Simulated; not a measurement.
Run report: Ni, single-point calculation

Ni (1 atom in the cell), computed with DFT RPBE, scalar-relativistic, plane waves, PAW, spin-polarised.

The structure derives from an entry of the Crystallography Open Database. Figures and captions count atoms from 1; the log counts them from 0 in places.

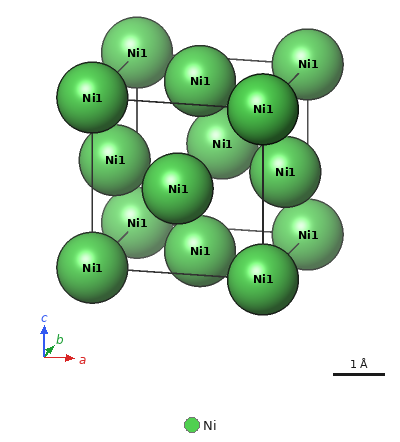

Fig. 1: The structure as given in the input (spheres-only view of the cell 4 times as large as that of the calculation, set on its symmetry axes, seen slightly off an axis; atoms are numbered from 1 in the order of the input).

Input
```yaml
crystal:
  lattice:
    - [0.0, 1.761935, 1.761935]
    - [1.761935, 0.0, 1.761935]
    - [1.761935, 1.761935, 0.0]
  atoms:
    - { symbol: Ni, position: [0.0, 0.0, 0.0], spin: 2.0 }
basis:
  ecutwfc: 420
kpoints:
  mp_grid: { grid: [8, 8, 8] }
hamiltonian:
  xc: rpbe
scf:
  occupations: { method: gaussian, width: 0.1 }
  lower_state_search: "off"
output:
  forces: true
  stress: true
  eigenvalues: true
  populations: true
magnetization:
  spin_polarized: true
```

Launch command:
```bash
dft run input.yaml --threads 2 --pin off --max-ram 5120MiB --backend cpu --events-out ev --progress --plain --runs-dir out
```

What the program printed
```
Engine: dft, x86_64-unknown-linux-gnu
Pseudopotentials: kind: paw
Pseudopotential: Ni, paw, valence charge 18, recommended cutoff 420 eV (normal), Ni.paw
Functional definition: RPBE
  parameter kappa = 0.804
  parameter beta = 0.06672455060314922
  exchange = rpbe_x(kappa = kappa, mu = beta*pi^2/3)
  correlation = pbe_c(beta = beta)
Crystal: 1 atoms, lattice volume = 10.940 Å³
Basis set: ecut = 420 eV, 181 PW (Γ), exchange–correlation on 36×36×36 points (8 copies of the dense FFT grid, shifted against one another)
Bands: 14, of which v1, the nominal top of the filled ones, is band 9 counted from 1 (8 counted from 0)
Symmetry: 48 space group operations
Space group: Fm-3m (ITA 225), of the structure as read, at distance tolerance 2.2e-5 Å
Magnetic group: BNS 225.116 (UNI 1618), of the structure as read, at distance tolerance 2.2e-5 Å
k-points: 29 of 512
Non-local potential: Ni, projectors of the file, l = 0: 3, l = 1: 2, l = 2: 3, l = 3: 1
PAW form: soft (Blöchl's): semilocal exchange-correlation on the pseudo side does not see the compensation charge
PAW frozen core: Ni, regenerated for the run's functional, and the local potential with it (the file was generated under x = pbe(κ = 0.804, μ = 0.2195149727645171), c = pbe(β = 0.06672455060314922))
PAW one-centre angular grid: Ni, 590 points (default); XC on 64 Gauss nodes
Initial density: superposition of atomic densities (chi_scale 0.1, normalization cell)
Starting moments: Σ|m| = 2 μB on 1 of 1 site
Initial wavefunctions: pseudopotential atomic-orbital guess
Functional: x = rpbe, c = pbe(β = 0.06672455060314922)
iter 1 solved again at ethr=1.67e-4 eV; its pass at ethr=3.10e-3 eV (dr2=3.00e-2 eV) is discarded
SCF iter   1: F=—  HF=-5844.426971 eV  |F-HF|=—  |Δ(HF+E_count)|=         —  Δρ=1.38e-1 (↑1.16e-1 ↓1.38e-1)  dr2=2.90e-2  dr2_m=1.60e0  M=0.891 μB ∫|m|=1.017 μB  β_m=0.30  ethr=1.67e-4  ⟨swp⟩=1.0  Hψ=5484  notcnv=0
Mixer restart at iter 1: flushing history
preconditioner: auto → none  [metal: Δε(μ)=0.031 eV  Ē_g=16.788 eV  σ=0.100 eV  W_gap=0.17  n_scr=0 (ndim 8)  ℏωp=35.5 eV  f_vac=0.000  D(μ)=2.36/eV (n_scr^D=58)]
spin-set hold released at iteration 1 (the charge has settled, or the pull on large starting moments outlasts its swing): the magnetisation degrees of freedom join the quasi-Newton model from the next iteration; the mixer history was flushed
SCF iter   2: F=—  HF=-5844.553339 eV  |F-HF|=—  |Δ(HF+E_count)|=   1.26e-1  Δρ=1.06e-1 (↑9.87e-2 ↓1.06e-1)  dr2=4.91e-3  dr2_m=1.05e0  M=0.798 μB ∫|m|=0.941 μB  β_m=0.54  ethr=1.61e-4  ⟨swp⟩=2.5  Hψ=1345  notcnv=0
SCF iter   3: F=—  HF=-5844.832298 eV  |F-HF|=—  |Δ(HF+E_count)|=   2.79e-1  Δρ=4.87e-2 (↑4.23e-2 ↓4.87e-2)  dr2=4.91e-1  dr2_m=1.31e-3  M=0.661 μB ∫|m|=0.769 μB  β_m=0.43  ethr=2.73e-5  ⟨swp⟩=2.3  Hψ=1750  notcnv=0
SCF iter   4: F=—  HF=-5844.729185 eV  |F-HF|=—  |Δ(HF+E_count)|=   1.03e-1  Δρ=3.10e-2 (↑1.81e-2 ↓3.10e-2)  dr2=1.21e-2  dr2_m=5.87e-2  M=0.699 μB ∫|m|=0.804 μB  β_m=0.42  ethr=2.73e-5  ⟨swp⟩=2.4  Hψ=2073  notcnv=0  defer=29
SCF iter   5: F=—  HF=-5844.738508 eV  |F-HF|=—  |Δ(HF+E_count)|=   9.32e-3  Δρ=1.87e-3 (↑1.87e-3 ↓1.65e-3)  dr2=1.34e-5  dr2_m=2.98e-4  M=0.699 μB ∫|m|=0.810 μB  β_m=0.71  ethr=2.73e-5  ⟨swp⟩=2.2  Hψ=1405  notcnv=0  defer=29
SCF iter   6: F=—  HF=-5844.738907 eV  |F-HF|=—  |Δ(HF+E_count)|=   3.98e-4  Δρ=2.82e-3 (↑1.72e-3 ↓2.82e-3)  dr2=1.07e-4  dr2_m=5.04e-4  M=0.699 μB ∫|m|=0.798 μB  β_m=0.71  ethr=7.46e-8  ⟨swp⟩=2.1  Hψ=1339  notcnv=0  defer=29
SCF iter   7: F=—  HF=-5844.739017 eV  |F-HF|=—  |Δ(HF+E_count)|=   1.10e-4  Δρ=2.51e-4 (↑1.57e-4 ↓2.51e-4)  dr2=5.35e-6  dr2_m=2.21e-6  M=0.699 μB ∫|m|=0.798 μB  β_m=0.82  ethr=7.46e-8  ⟨swp⟩=2.3  Hψ=1170  notcnv=0  defer=29
SCF iter   8: F=—  HF=-5844.739020 eV  |F-HF|=—  |Δ(HF+E_count)|=   2.49e-6  Δρ=8.47e-5 (↑6.44e-5 ↓8.47e-5)  dr2=4.84e-8  dr2_m=5.51e-7  M=0.699 μB ∫|m|=0.797 μB  β_m=0.91  ethr=5.56e-10  ⟨swp⟩=5.7  Hψ=3818  notcnv=0
iter 9 did not close the SCF: its close was put off for a magnetic moment that had not settled (scf_convergence_deferred on its scf_iter line)
SCF iter   9: F=-5844.739020 eV  HF=-5844.739020 eV  |F-HF|=6.33e-9  |Δ(HF+E_count)|=   1.63e-7  Δρ=1.43e-5 (↑3.85e-6 ↓1.43e-5)  dr2=8.50e-9  dr2_m=7.69e-9  M=0.699 μB ∫|m|=0.797 μB  β_m=0.96  ethr=2.69e-10  ⟨swp⟩=4.3  Hψ=2911  notcnv=0
SCF iter  10: F=-5844.739020 eV  HF=-5844.739020 eV  |F-HF|=2.18e-11  |Δ(HF+E_count)|=  5.75e-10  Δρ=1.22e-6 (↑4.43e-7 ↓1.22e-6)  dr2=4.41e-11  dr2_m=6.58e-11  M=0.699 μB ∫|m|=0.797 μB  ethr=4.72e-11  ⟨swp⟩=2.0  Hψ=2382  notcnv=0
SCF 1 converged in 10 iterations: F = -5844.739020 eV  dr2 = 4.41e-11
  greatest PAW one-centre occupation: 1.001 electrons in one spin orbital (limit 2), on the Ni atom at site 0 (counted from 0), in its partial waves of l = 1
```

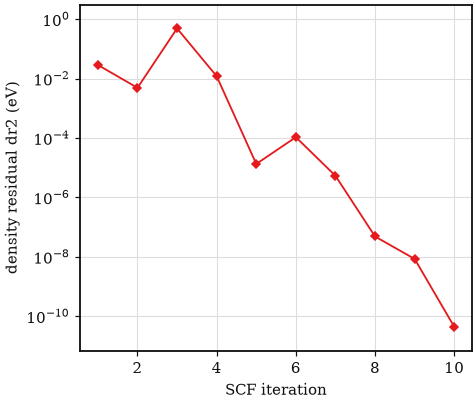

Fig. 2: Convergence of the self-consistent field: density residual dr2 against the SCF iteration. The residual falls unevenly and jumps up by a factor of two or more 2 times on the way down.

```
SCF converged after 10 iterations
Magnetization: 0.6992 μB (9.3496 up, 8.6504 down)
Absolute magnetization: 0.7974 μB (∫|ρ↑−ρ↓|, with the PAW one-centre terms)
Spin contamination: 0.0078 ħ² per cell (⟨S²⟩ above its minimum at these occupations)
Per-site moments (μB) at R_I (Å): [(0.7410367465221273, 1.0278478538706837)]
Free energy (F): -5844.739020 eV
Harris-Foulkes:  -5844.739020 eV  (|F-HF|=2.18e-11)
Internal energy: -5844.729230 eV  (E = F + TS)
E sigma→0 (E₀):  -5844.734125 eV
Entropy (-TS):   -0.009790 eV (-9.790 meV/atom)
Fermi energy:    18.210961 eV
--- Per-component energies (eV) ---
  E_band       = -284.967592
  E_kinetic    = 281.595184
  E_local      = -3445.635514  (includes V_loc(G=0)·N_el)
  E_nonlocal   = 635.230434
  E_hartree    = 1438.737119
  E_xc         = -84.759006
  E_vxc        = -109.169835  (∫ρ·V_xc dr)
  E_paw        = -1634.752293  (= ΣΔE_a)
  E_vpaw       = -524.462226  (= ΣTr[D̂ρ^β])
  E_aug_tail   = 0.000637  (compensation charges beyond the density's cutoff)
  E_ewald      = -3035.101444
  E_core_change = -0.044345  (= ΣΔE_core)
  E_smearing   = -0.009790  (= −TS)
  E_closure    = -0.000000  (closes the sum)
  Σ components = -5844.739020   (vs F -5844.739020, Δ=0.00e0)
--- Forces (eV/Å), atoms counted from 1 ---
  atom   1  Ni    -0.00000000     0.00000000     0.00000000
  max |Σ_I F_I| component: 6.57e-32 eV/Å
--- Stress (GPa, compression-positive) ---
        4.858094      -0.000000       0.000000
        0.000000       4.858094      -0.000000
       -0.000000       0.000000       4.858094
  P = ⅓ Tr σ = 4.8581 GPa (48.581 kbar)
--- Band table (eV; the first three rows and the last of 58) ---
  k-point 0 ↑: bands = ["-85.6865", "-45.8692", "-45.8692", "-45.8692", "9.1242", "15.6876", "15.6876", "15.6876", "16.8685", "16.8685", "41.6160", "45.6102", "45.6102", "45.6102"]
  k-point 1 ↑: bands = ["-85.6817", "-45.9005", "-45.8737", "-45.8737", "9.7248", "15.5461", "15.8072", "15.8072", "16.8265", "16.8265", "38.7550", "42.6758", "44.4841", "44.4841"]
  k-point 2 ↑: bands = ["-85.6703", "-45.9758", "-45.8846", "-45.8846", "11.3467", "15.3697", "15.9171", "15.9171", "16.9313", "16.9313", "32.4623", "41.7154", "43.3679", "43.3679"]
  k-point 28 ↓: bands = ["-84.7112", "-45.0997", "-45.0997", "-45.0380", "14.8033", "15.7398", "15.7398", "17.4450", "18.6265", "26.0115", "26.0115", "28.2027", "29.3165", "48.2142"]
--- Löwdin populations: 1 site ---
  site symbol       q [e]    m [muB]
     0     Ni     17.7740     0.7332
  spilling = 0.012553 (of n_electrons = 18.000000)
```

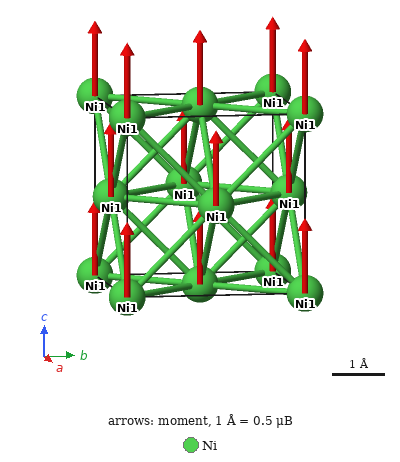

Fig. 3: Magnetic moments of the sites as red arrows (ball-and-stick view of the cell 4 times as large as that of the calculation, set on its symmetry axes, seen slightly off an axis; atoms are numbered from 1 in the order of the input); small moments hardly show. The run is collinear, so the axis drawn is arbitrary. Site moments: Ni1 (0.74 μB). They are counted near the atoms and needn't add up to the moment of the cell.

Results in brief

```tsv
quantity	value
outcome	converged
space group (tolerance 0.01 Å)	Fm-3m (225)
electrons treated	18
free energy	−5844.7390 eV
Fermi energy	18.211 eV
gap on the k-point mesh	none (metallic)
net moment of the cell	0.70 μB
integrated absolute moment	0.80 μB
pressure	4.86 GPa
largest force (length of the vector)	under 0.001 eV/Å
hardware	2 threads of Intel Xeon (Granite Rapids), 32 GiB of memory available, shared host
wall time	0.57 s (CPU time 0.89 s)
peak memory	0.32 GiB
```
